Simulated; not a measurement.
# Counting the atoms in a cell of YCu₂

YCu₂, orthorhombic, space group Imma (No. 74); a = 4.171 Å, b = 6.655 Å and c = 7.127 Å. The picture shows the structure after relaxing cell and atoms with LDA.

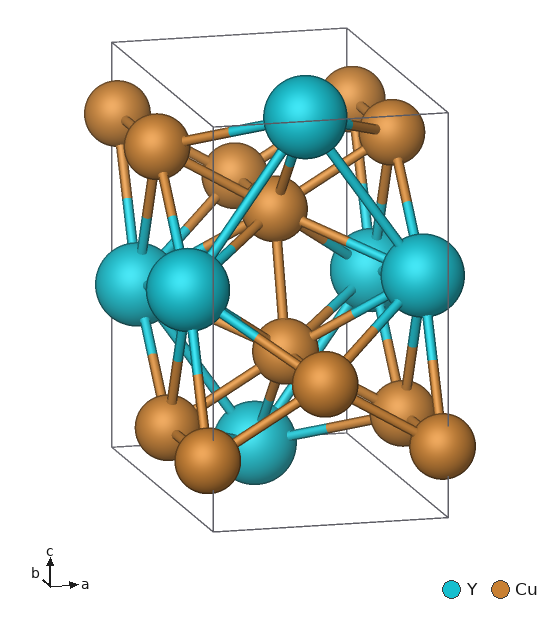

The picture shows more atoms than one cell owns: a corner is shared by eight cells, an edge by four and a face by two. That gives:

| element | place | drawn | share of each | atoms |
| --- | --- | --- | --- | --- |
| Y | on a face | 4 | 1/2 | 2 |
| Y | inside | 2 | 1 | 2 |
| Cu | on a face | 8 | 1/2 | 4 |
| Cu | inside | 4 | 1 | 4 |

So the cell holds 4 Y and 8 Cu, which is four formula units of YCu₂.

Its volume is 197.81 Å³ and the atoms in it weigh 863.99 u, so the density is 863.99 × 1.6605 / 197.81 = 7.25 g/cm³.

Whether YCu₂ takes this structure at room conditions isn't tested here.

The run (cell relaxation, LDA, YCu2, 6 atoms, k-mesh 11×11×11, cutoff 420 eV) took 6.1 min on 1 thread of Intel Xeon Platinum 8259CL at 2.50GHz (Skylake/Cascade Lake), shared host.
